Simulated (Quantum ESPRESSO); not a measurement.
## Single-point calculation, with input and output: Ni3Si (part 1 of 2)

Ni3Si (Pm-3m, 4 atoms in the cell), computed with Kohn-Sham DFT of a periodic cell, AM05, PseudoDojo 0.4.1 SR PBE standard, spin-polarised (Quantum ESPRESSO 7.5).

The structure derives from an entry of the Crystallography Open Database. The volume is scaled by 0.94.

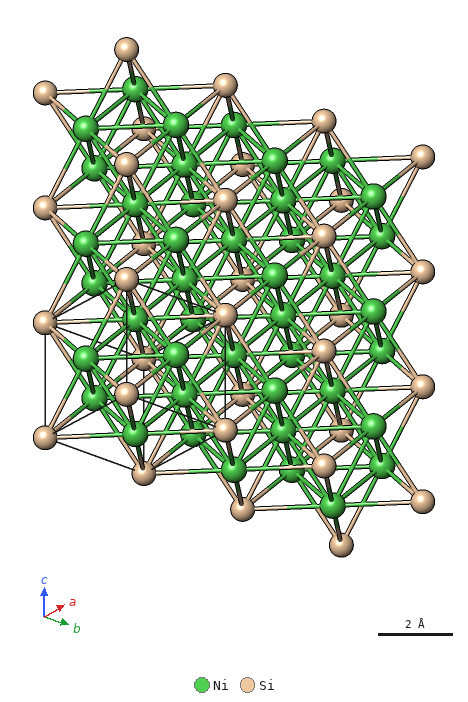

Figure 1. The structure (ball-and-stick view of the cell of the calculation, repeated 1 × 3 × 3, seen at an oblique angle). An atom can appear more than once, as a periodic image. Near neighbours in the periodic cell (some may lie outside the picture): Ni has 8 Ni at 2.45 Å and 4 Si at 2.45 Å; Si has 12 Ni at 2.45 Å.

## Input file
```
&CONTROL
  calculation = 'scf'
  prefix = 'pwscf'
  outdir = './tmp'
  pseudo_dir = './pseudo'
  tprnfor = .true.
  tstress = .true.
  disk_io = 'nowf'
/
&SYSTEM
  ibrav = 0
  nat = 4
  ntyp = 2
  ecutwfc = 98
  nbnd = 42
  input_dft = 'XC-000I-000I-120L-135L-000I-000I'
  occupations = 'smearing'
  smearing = 'fd'
  degauss = 0.00367493
  nspin = 2
  starting_magnetization(1) = 0.0556
  starting_magnetization(2) = 0
/
&ELECTRONS
  conv_thr = 8d-10
  electron_maxstep = 120
  mixing_beta = 0.3
/
ATOMIC_SPECIES
Ni    58.6934 Ni.upf
Si    28.0850 Si.upf
CELL_PARAMETERS angstrom
   3.4696939971    0.0000000000    0.0000000000
   0.0000000000    3.4696939971    0.0000000000
   0.0000000000    0.0000000000    3.4696939971
ATOMIC_POSITIONS crystal
Ni     0.5000000000    0.5000000000    0.0000000000
Ni     0.5000000000    0.0000000000    0.5000000000
Ni     0.0000000000    0.5000000000    0.5000000000
Si     0.0000000000    0.0000000000    0.0000000000
K_POINTS automatic
4 4 4 0 0 0
```

Run on 1 thread of INTEL XEON PLATINUM @ 2.30GHz (Emerald Rapids), 24 GiB of memory available, shared host.

Command:
```bash
OMP_NUM_THREADS=1 pw.x -in pw.in > pw.out
```

## The program's output
```
This program is part of the open-source Quantum ESPRESSO suite
     for quantum simulation of materials; please cite
         "P. Giannozzi et al., J. Phys.:Condens. Matter 21 395502 (2009);
         "P. Giannozzi et al., J. Phys.:Condens. Matter 29 465901 (2017);
         "P. Giannozzi et al., J. Chem. Phys. 152 154105 (2020);
          URL
     in publications or presentations arising from this work. More details at

     IMPORTANT: XC functional enforced from input :
     Exchange-correlation= XC-000I-000I-120L-135L-000I-000I
                           (   0   0 120 135   0   0   0)
     Any further DFT definition will be discarded
     Please, verify this is what you really want

     Message from routine setup:
     using ibrav=0 with symmetry is DISCOURAGED, use correct ibrav instead

     G-vector sticks info
     --------------------
     sticks:   dense  smooth     PW     G-vecs:    dense   smooth      PW
     Sum        1353    1353    401                37073    37073    5887

     Using Slab Decomposition

     bravais-lattice index     =            0
     lattice parameter (alat)  =       6.5568  a.u.
     unit-cell volume          =     281.8838 (a.u.)^3
     number of atoms/cell      =            4
     number of atomic types    =            2
     number of electrons       =        58.00
     number of Kohn-Sham states=           42
     kinetic-energy cutoff     =      98.0000  Ry
     charge density cutoff     =     392.0000  Ry
     scf convergence threshold =      8.0E-10
     mixing beta               =       0.3000
     number of iterations used =            8  plain     mixing
     Exchange-correlation= XC-000I-000I-120L-135L-000I-000I
                           (   0   0 120 135   0   0   0)

     celldm(1)=   6.556771  celldm(2)=   0.000000  celldm(3)=   0.000000
     celldm(4)=   0.000000  celldm(5)=   0.000000  celldm(6)=   0.000000

     crystal axes: (cart. coord. in units of alat)
               a(1) = (   1.000000   0.000000   0.000000 )
               a(2) = (   0.000000   1.000000   0.000000 )
               a(3) = (   0.000000   0.000000   1.000000 )

     reciprocal axes: (cart. coord. in units 2 pi/alat)
               b(1) = (  1.000000  0.000000  0.000000 )
               b(2) = (  0.000000  1.000000  0.000000 )
               b(3) = (  0.000000  0.000000  1.000000 )

     PseudoPot. # 1 for Ni read from file:
     Ni.upf
     Pseudo is Norm-conserving + core correction, Zval = 18.0
     Generated using ONCVPSP code by D. R. Hamann
     Using radial grid of 1372 points,  6 beta functions with:
                l(1) =   0
                l(2) =   0
                l(3) =   1
                l(4) =   1
                l(5) =   2
                l(6) =   2

     PseudoPot. # 2 for Si read from file:
     Si.upf
     Pseudo is Norm-conserving + core correction, Zval =  4.0
     Generated using ONCVPSP code by D. R. Hamann
     Using radial grid of 1510 points,  6 beta functions with:
                l(1) =   0
                l(2) =   0
                l(3) =   1
                l(4) =   1
                l(5) =   2
                l(6) =   2

     atomic species   valence    mass     pseudopotential
     Ni               18.00    58.69340     Ni( 1.00)
     Si                4.00    28.08500     Si( 1.00)

     Starting magnetic structure
     atomic species   magnetization
     Ni              0.056
     Si              0.000

     48 Sym. Ops., with inversion, found

   Cartesian axes

     site n.     atom                  positions (alat units)
         1        Ni     tau(   1) = (   0.5000000   0.5000000   0.0000000  )
         2        Ni     tau(   2) = (   0.5000000   0.0000000   0.5000000  )
         3        Ni     tau(   3) = (   0.0000000   0.5000000   0.5000000  )
         4        Si     tau(   4) = (   0.0000000   0.0000000   0.0000000  )

     number of k points=    10  Fermi-Dirac smearing, width (Ry)=  0.0037
                       cart. coord. in units 2pi/alat
        k(    1) = (   0.0000000   0.0000000   0.0000000), wk =   0.0156250
        k(    2) = (   0.0000000   0.0000000   0.2500000), wk =   0.0937500
        k(    3) = (   0.0000000   0.0000000  -0.5000000), wk =   0.0468750
        k(    4) = (   0.0000000   0.2500000   0.2500000), wk =   0.1875000
        k(    5) = (   0.0000000   0.2500000  -0.5000000), wk =   0.1875000
        k(    6) = (   0.0000000  -0.5000000  -0.5000000), wk =   0.0468750
        k(    7) = (   0.2500000   0.2500000   0.2500000), wk =   0.1250000
        k(    8) = (   0.2500000   0.2500000  -0.5000000), wk =   0.1875000
        k(    9) = (   0.2500000  -0.5000000  -0.5000000), wk =   0.0937500
        k(   10) = (  -0.5000000  -0.5000000  -0.5000000), wk =   0.0156250

     Dense  grid:    37073 G-vectors     FFT dimensions: (  45,  45,  45)

     WARNING: libxc functional with ID  120 depends
      on external parameters: check the user_guide of
      QE if you need to modify them or to check their
      default values.

     WARNING: libxc functional with ID  135 depends
      on external parameters: check the user_guide of
      QE if you need to modify them or to check their
      default values.
     Generating pointlists ...
     new r_m :   0.2917 (alat units)  1.9125 (a.u.) for type    1
     new r_m :   0.2917 (alat units)  1.9125 (a.u.) for type    2

     Initial potential from superposition of free atoms

     starting charge      57.9987, renormalised to      58.0000
     Starting wfcs are   34 randomized atomic wfcs +    8 random wfcs

     Self-consistent Calculation

     iteration #  1     ecut=    98.00 Ry     beta= 0.30
     Davidson diagonalization with overlap
     ethr =  1.00E-02,  avg # of iterations =  4.0

     Threshold (ethr) on eigenvalues was too large:
     Diagonalizing with lowered threshold

     Davidson diagonalization with overlap
     ethr =  2.49E-04,  avg # of iterations =  2.3

     total energy              =   -1013.52692649 Ry
     estimated scf accuracy    <       0.14420015 Ry

     total magnetization       =     0.57 Bohr mag/cell
     absolute magnetization    =     0.96 Bohr mag/cell

     iteration #  2     ecut=    98.00 Ry     beta= 0.30
     Davidson diagonalization with overlap
     ethr =  2.49E-04,  avg # of iterations =  1.6

     total energy              =   -1013.53677268 Ry
     estimated scf accuracy    <       0.05009497 Ry

     total magnetization       =     0.52 Bohr mag/cell
     absolute magnetization    =     0.88 Bohr mag/cell

     iteration #  3     ecut=    98.00 Ry     beta= 0.30
     Davidson diagonalization with overlap
     ethr =  8.64E-05,  avg # of iterations =  2.6

     total energy              =   -1013.54303586 Ry
     estimated scf accuracy    <       0.01946836 Ry

     total magnetization       =     0.47 Bohr mag/cell
     absolute magnetization    =     0.77 Bohr mag/cell

     iteration #  4     ecut=    98.00 Ry     beta= 0.30
     Davidson diagonalization with overlap
     ethr =  3.36E-05,  avg # of iterations =  2.2

     total energy              =   -1013.54635258 Ry
     estimated scf accuracy    <       0.00471983 Ry

     total magnetization       =     0.33 Bohr mag/cell
     absolute magnetization    =     0.57 Bohr mag/cell

     iteration #  5     ecut=    98.00 Ry     beta= 0.30
     Davidson diagonalization with overlap
     ethr =  8.14E-06,  avg # of iterations =  1.5

     total energy              =   -1013.54763280 Ry
     estimated scf accuracy    <       0.00062703 Ry

     total magnetization       =     0.16 Bohr mag/cell
     absolute magnetization    =     0.30 Bohr mag/cell

     iteration #  6     ecut=    98.00 Ry     beta= 0.30
     Davidson diagonalization with overlap
     ethr =  1.08E-06,  avg # of iterations =  2.4

     total energy              =   -1013.54778814 Ry
     estimated scf accuracy    <       0.00029925 Ry

     total magnetization       =     0.13 Bohr mag/cell
     absolute magnetization    =     0.24 Bohr mag/cell

     iteration #  7     ecut=    98.00 Ry     beta= 0.30
     Davidson diagonalization with overlap
     ethr =  5.16E-07,  avg # of iterations =  1.8

     total energy              =   -1013.54802161 Ry
     estimated scf accuracy    <       0.00004920 Ry

     total magnetization       =     0.06 Bohr mag/cell
     absolute magnetization    =     0.10 Bohr mag/cell

     iteration #  8     ecut=    98.00 Ry     beta= 0.30
     Davidson diagonalization with overlap
     ethr =  8.48E-08,  avg # of iterations =  1.9

     total energy              =   -1013.54803645 Ry
     estimated scf accuracy    <       0.00001597 Ry

     total magnetization       =     0.04 Bohr mag/cell
     absolute magnetization    =     0.06 Bohr mag/cell

     iteration #  9     ecut=    98.00 Ry     beta= 0.30
     Davidson diagonalization with overlap
     ethr =  2.75E-08,  avg # of iterations =  2.0

     total energy              =   -1013.54805687 Ry
     estimated scf accuracy    <       0.00000549 Ry

     total magnetization       =     0.01 Bohr mag/cell
     absolute magnetization    =     0.01 Bohr mag/cell

     iteration # 10     ecut=    98.00 Ry     beta= 0.30
     Davidson diagonalization with overlap
     ethr =  9.46E-09,  avg # of iterations =  2.0

     total energy              =   -1013.54806287 Ry
     estimated scf accuracy    <       0.00000117 Ry

     total magnetization       =    -0.00 Bohr mag/cell
     absolute magnetization    =     0.01 Bohr mag/cell

     iteration # 11     ecut=    98.00 Ry     beta= 0.30
     Davidson diagonalization with overlap
     ethr =  2.02E-09,  avg # of iterations =  1.8

     total energy              =   -1013.54806392 Ry
     estimated scf accuracy    <       0.00000012 Ry

     total magnetization       =     0.00 Bohr mag/cell
     absolute magnetization    =     0.00 Bohr mag/cell

     iteration # 12     ecut=    98.00 Ry     beta= 0.30
     Davidson diagonalization with overlap
     ethr =  2.14E-10,  avg # of iterations =  2.1

     total energy              =   -1013.54806390 Ry
     estimated scf accuracy    <       0.00000001 Ry

     total magnetization       =     0.00 Bohr mag/cell
     absolute magnetization    =     0.00 Bohr mag/cell

     iteration # 13     ecut=    98.00 Ry     beta= 0.30
     Davidson diagonalization with overlap
     ethr =  2.49E-11,  avg # of iterations =  2.0

     total energy              =   -1013.54806396 Ry
     estimated scf accuracy    <          2.0E-09 Ry

     total magnetization       =    -0.00 Bohr mag/cell
     absolute magnetization    =     0.00 Bohr mag/cell

     iteration # 14     ecut=    98.00 Ry     beta= 0.30
     Davidson diagonalization with overlap
     ethr =  3.43E-12,  avg # of iterations =  2.3

     Magnetic moment per site  (integrated on atomic sphere of radius R)
     atom   1 (R=0.292)  charge= 16.7511  magn=  0.0000
     atom   2 (R=0.292)  charge= 16.7511  magn=  0.0000
     atom   3 (R=0.292)  charge= 16.7511  magn=  0.0000
     atom   4 (R=0.292)  charge=  2.0391  magn= -0.0000

     End of self-consistent calculation

 ------ SPIN UP ------------

          k = 0.0000 0.0000 0.0000 (  4625 PWs)   bands (ev):

   -84.8325 -84.7911 -84.7911 -45.2930 -45.2930 -45.2930 -45.2265 -45.2265
   -45.2265 -45.0572 -45.0572 -45.0572   6.1585  13.2645  14.0980  14.0980
    14.6457  14.6457  14.6457  16.7781  16.7781  16.7781  17.4380  17.4380
    17.4380  17.7920  17.7920  18.1262  18.4362  18.4362  18.4362  23.5461
    24.8470  24.8470  29.1230  29.1230  29.1230  32.6147  32.6147  32.6147
    32.6295  32.6295
```

Timing: the AM05 single point behind this (4 atoms in its input) took 52 s of wall time on one thread of Intel Xeon Platinum 8581C (Emerald Rapids). The machine was shared with other jobs, which can slow a run.
